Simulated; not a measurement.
# The cluster V₆H₁₀O₂₀: a spread of methods and bases, part 2 of 2

Gaussian basis; the settings change from run to run. The steps go on from the part before.

## (5) wB97M-V/STO-3G

Set apart from the defaults: charge +1, multiplicity 2.

in.yaml

```yaml
crystal:
  periodic: [false, false, false]
  atoms:
    - {symbol: V, position_ang: [-1.666312, -0.960538, 0.539030]}
    - {symbol: V, position_ang: [-0.929819, 2.817467, 0.991762]}
    - {symbol: V, position_ang: [1.011234, 2.452569, -0.920696]}
    - {symbol: V, position_ang: [-2.011970, -0.924741, -2.044745]}
    - {symbol: V, position_ang: [2.113129, -2.755139, -0.517486]}
    - {symbol: V, position_ang: [0.707858, 0.447495, 2.429558]}
    - {symbol: O, position_ang: [1.174050, -3.364004, -1.840656]}
    - {symbol: O, position_ang: [3.698637, -3.515424, -0.482771]}
    - {symbol: O, position_ang: [1.279463, -3.110110, 0.962937]}
    - {symbol: O, position_ang: [2.224696, -1.146167, -0.753537]}
    - {symbol: O, position_ang: [-3.389282, -2.011718, -2.208507]}
    - {symbol: O, position_ang: [-2.286754, 0.772410, -1.863326]}
    - {symbol: O, position_ang: [-3.225953, -0.314259, 1.122954]}
    - {symbol: O, position_ang: [1.849986, 3.826484, -1.636788]}
    - {symbol: O, position_ang: [-0.377220, 0.116605, 0.871823]}
    - {symbol: O, position_ang: [1.511984, 1.002659, -1.586273]}
    - {symbol: O, position_ang: [-0.545466, -1.468909, -2.410738]}
    - {symbol: O, position_ang: [1.113154, 2.466114, 0.754982]}
    - {symbol: O, position_ang: [2.407492, 0.229083, 1.975271]}
    - {symbol: O, position_ang: [0.367203, -0.713547, 3.427463]}
    - {symbol: O, position_ang: [-1.340019, -2.486594, 0.880877]}
    - {symbol: O, position_ang: [0.747130, 2.043828, 3.372353]}
    - {symbol: O, position_ang: [-2.593580, 2.316573, 1.121010]}
    - {symbol: O, position_ang: [-0.938915, 4.354618, 1.265282]}
    - {symbol: O, position_ang: [-0.716578, 2.641091, -0.942159]}
    - {symbol: O, position_ang: [-0.520718, 1.972427, 2.746272]}
    - {symbol: H, position_ang: [0.521750, -2.700207, -2.236283]}
    - {symbol: H, position_ang: [4.516526, -2.982454, -0.533811]}
    - {symbol: H, position_ang: [0.302636, -2.945633, 1.103712]}
    - {symbol: H, position_ang: [-3.306604, -2.964322, -2.409228]}
    - {symbol: H, position_ang: [-1.699513, 1.567973, -1.649266]}
    - {symbol: H, position_ang: [-3.938616, -0.785516, 1.593618]}
    - {symbol: H, position_ang: [2.333816, 3.742996, -2.481149]}
    - {symbol: H, position_ang: [-2.950339, 1.379848, 1.107698]}
    - {symbol: H, position_ang: [1.826677, 0.003176, -1.203249]}
    - {symbol: H, position_ang: [2.730217, 0.995836, 1.454066]}
basis:
  gaussian: {orbitals: STO-3G}
total_charge: 1
magnetization: {spin_polarized: true, initial_magnetization: 1}
hamiltonian: {xc: {name: wB97M-V}}
output: {forces: true}
```

Command:

```
$ dft run in.yaml --threads 2 --pin off --events-out ev --progress --plain --max-ram 32768MiB --backend cuda --devices 0, --max-vram 18GiB
```

Standard output:

```text
Functional definition: wB97M-V
  name "wB97M-V"
  cite "Mardirossian & Head-Gordon, J. Chem. Phys. 144, 214110 (2016) doi:10.1063/1.4952647"
  cite "Becke, J. Chem. Phys. 107, 8554 (1997) doi:10.1063/1.475007"
  cite "Vydrov & Van Voorhis, J. Chem. Phys. 133, 244103 (2010) doi:10.1063/1.3521275"
  # Of w^i u^j: cxij and so on, Table III.
  parameter omega = 0.3/bohr
  parameter cx = 0.15
  parameter cx01 = 1.007
  parameter cx10 = 0.259
  parameter css00 = 0.443
  parameter css04 = -1.437
  parameter css10 = -4.535
  parameter css20 = -3.390
  parameter css43 = 4.278
  parameter cos00 = 1.000
  parameter cos10 = 1.358
  parameter cos20 = 2.924
  parameter cos21 = -8.812
  parameter cos60 = -1.390
  parameter cos61 = 9.142
  parameter b = 6.0
  parameter c = 0.01
  gx(w, u) = 1 - cx + cx01*u + cx10*w
  gss(w, u) = css00 + css04*u^4 + css10*w + css20*w^2 + css43*w^4*u^3
  gos(w, u) = cos00 + cos10*w + (cos20 + cos21*u)*w^2 + (cos60 + cos61*u)*w^6
  exchange = spin_sum(e_x_unif_sr(omega)*gx(b97_w, b97_u_x)) + cx*exact_x_sr(omega) + exact_x_lr(omega)
  correlation = spin_sum(e_c_pw_mod_same_spin*gss(b97_w, b97_u_same))
      + integral(e_c_pw_mod_opposite_spin*gos(b97_w_opposite, b97_u_opposite)) + vv10(b, c)
3205 factors; integrals over basis functions are off by at most 4.2e-4 eV
792 factors; integrals over basis functions are off by at most 6.1e-7 eV
mean field evaluation 1: about -192985.7603 eV, gradient 1.4e2 eV
mean field evaluation 2: about -191286.2148 eV, gradient 5.8e2 eV
mean field evaluation 4: about -193101.0182 eV, gradient 4.1e1 eV
mean field evaluation 8: about -193107.8384 eV, gradient 3.7e0 eV
mean field evaluation 16: about -193107.5406 eV, gradient 2.1e-1 eV
mean field evaluation 32: about -193108.1562 eV, gradient 3.0e-5 eV
mean field -193108.15617784 eV, -7096.5938461263 hartree, gradient 3.0e-5 eV, S^2 0.754997; 2 other end points of the search recorded, 0 dependent functions left out
the calculation of the forces begins
reference -193108.15624024 eV, -7096.5938484194 hartree; 154, 153 occupied and 64, 65 virtual orbitals, 3205 factors
Total energy: -193108.15624024 eV, -7096.5938484194 hartree
Atom 0 at    -1.666312    -0.960538     0.539030 Å, force    -1.272600    -2.915125     1.321713 eV/Å
Atom 1 at    -0.929819     2.817467     0.991762 Å, force    -0.840223     2.966955    -2.823284 eV/Å
Atom 2 at     1.011234     2.452569    -0.920696 Å, force     0.708777    -1.135093    -1.608053 eV/Å
Atom 3 at    -2.011970    -0.924741    -2.044745 Å, force     1.599147    -0.349607     1.202332 eV/Å
Atom 4 at     2.113129    -2.755139    -0.517486 Å, force    -0.051074     1.426161    -0.768815 eV/Å
Atom 5 at     0.707858     0.447495     2.429558 Å, force    -0.364217    -4.778218    -2.206027 eV/Å
Atom 6 at     1.174050    -3.364004    -1.840656 Å, force     2.402288     0.669051     3.061663 eV/Å
Atom 7 at     3.698637    -3.515424    -0.482771 Å, force    -4.619176     0.427737     0.115849 eV/Å
Atom 8 at     1.279463    -3.110110     0.962937 Å, force     2.379228     0.646180    -2.774246 eV/Å
Atom 9 at     2.224696    -1.146167    -0.753537 Å, force    -0.970479    -3.159465     0.492396 eV/Å
Atom 10 at    -3.389282    -2.011718    -2.208507 Å, force     2.847024     4.352952     0.437607 eV/Å
Atom 11 at    -2.286754     0.772410    -1.863326 Å, force     0.183062    -4.415916    -0.856247 eV/Å
Atom 12 at    -3.225953    -0.314259     1.122954 Å, force     5.008600     0.484120    -1.991653 eV/Å
Atom 13 at     1.849986     3.826484    -1.636788 Å, force    -2.769686    -2.604522     3.245230 eV/Å
Atom 14 at    -0.377220     0.116605     0.871823 Å, force     0.539302     0.580816     2.700204 eV/Å
Atom 15 at     1.511984     1.002659    -1.586273 Å, force    -1.792247     4.266678     2.273678 eV/Å
Atom 16 at    -0.545466    -1.468909    -2.410738 Å, force    -4.384089     1.302578     0.908317 eV/Å
Atom 17 at     1.113154     2.466114     0.754982 Å, force    -2.348934    -0.712235    -0.335382 eV/Å
Atom 18 at     2.407492     0.229083     1.975271 Å, force    -4.294580    -0.839750     2.098852 eV/Å
Atom 19 at     0.367203    -0.713547     3.427463 Å, force     1.174577     4.028866    -3.157565 eV/Å
Atom 20 at    -1.340019    -2.486594     0.880877 Å, force    -0.516810     5.204122    -0.884685 eV/Å
Atom 21 at     0.747130     2.043828     3.372353 Å, force    -1.357484     1.107172    -0.120774 eV/Å
Atom 22 at    -2.593580     2.316573     1.121010 Å, force     4.349309     1.917318    -0.013600 eV/Å
Atom 23 at    -0.938915     4.354618     1.265282 Å, force    -0.074876    -5.054537    -0.799644 eV/Å
Atom 24 at    -0.716578     2.641091    -0.942159 Å, force     1.604075    -0.509089     2.406305 eV/Å
Atom 25 at    -0.520718     1.972427     2.746272 Å, force     2.235323    -1.126348     0.526830 eV/Å
Atom 26 at     0.521750    -2.700207    -2.236283 Å, force    -0.896894     0.940977    -0.461249 eV/Å
Atom 27 at     4.516526    -2.982454    -0.533811 Å, force     1.357232     0.919485    -0.142009 eV/Å
Atom 28 at     0.302636    -2.945633     1.103712 Å, force    -1.176512     0.076825    -0.065016 eV/Å
Atom 29 at    -3.306604    -2.964322    -2.409228 Å, force     0.225599    -1.629260    -0.376899 eV/Å
Atom 30 at    -1.699513     1.567973    -1.649266 Å, force     0.628818     0.680195     0.269430 eV/Å
Atom 31 at    -3.938616    -0.785516     1.593618 Å, force    -1.092028    -0.886770     0.724518 eV/Å
Atom 32 at     2.333816     3.742996    -2.481149 Å, force     0.869391    -0.184905    -1.522916 eV/Å
Atom 33 at    -2.950339     1.379848     1.107698 Å, force    -0.648318    -1.670184    -0.051254 eV/Å
Atom 34 at     1.826677     0.003176    -1.203249 Å, force     0.654878    -1.421283     0.286100 eV/Å
Atom 35 at     2.730217     0.995836     1.454066 Å, force     0.703597     1.394118    -1.111707 eV/Å
Dipole moment:     0.209662     0.530833     0.259568 e Å
```

It took 53 s on 1 × H100 (card shared with other runs) with 2 threads of AMD EPYC 7R13, shared host; peak host memory 3.2 GiB.

Largest force 5.412 eV/Å, ⟨S²⟩ 0.755.

## (6) All runs side by side

| level | charge | multiplicity | geometry | functions | energy (eV) | time |
| --- | --- | --- | --- | --- | --- | --- |
| rPW86-PBE/6-31G | -1 | 2 | shaken | 374 | -195380.097 | 36 s |
| r2SCAN50/STO-3G | 0 | 1 | relaxed | 218 | -193075.422 | 29 s |
| CAM-B3LYP/6-31G | 0 | 1 | shaken | 374 | -195215.287 | 25 s |
| wB97M-V/STO-3G | 1 | 2 | relaxed | 218 | -193108.156 | 53 s |

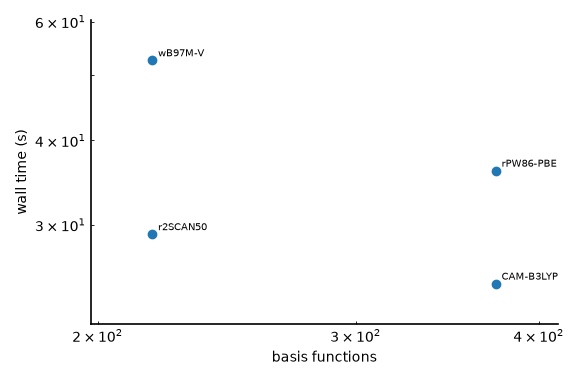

Wall time against the number of basis functions (shared host).

## (7) What came out

This closing draws on all 2 parts.

| quantity | value |
| --- | --- |
| runs | 4 |
| quickest | CAM-B3LYP/6-31G, 25 s |
| slowest | wB97M-V/STO-3G, 53 s |

In words: The runs differ in state or geometry as well as level, so their energies can't be set against each other. Run time spans a factor of 2, from CAM-B3LYP/6-31G to wB97M-V/STO-3G. The jobs differ in tasks and options as well as level.
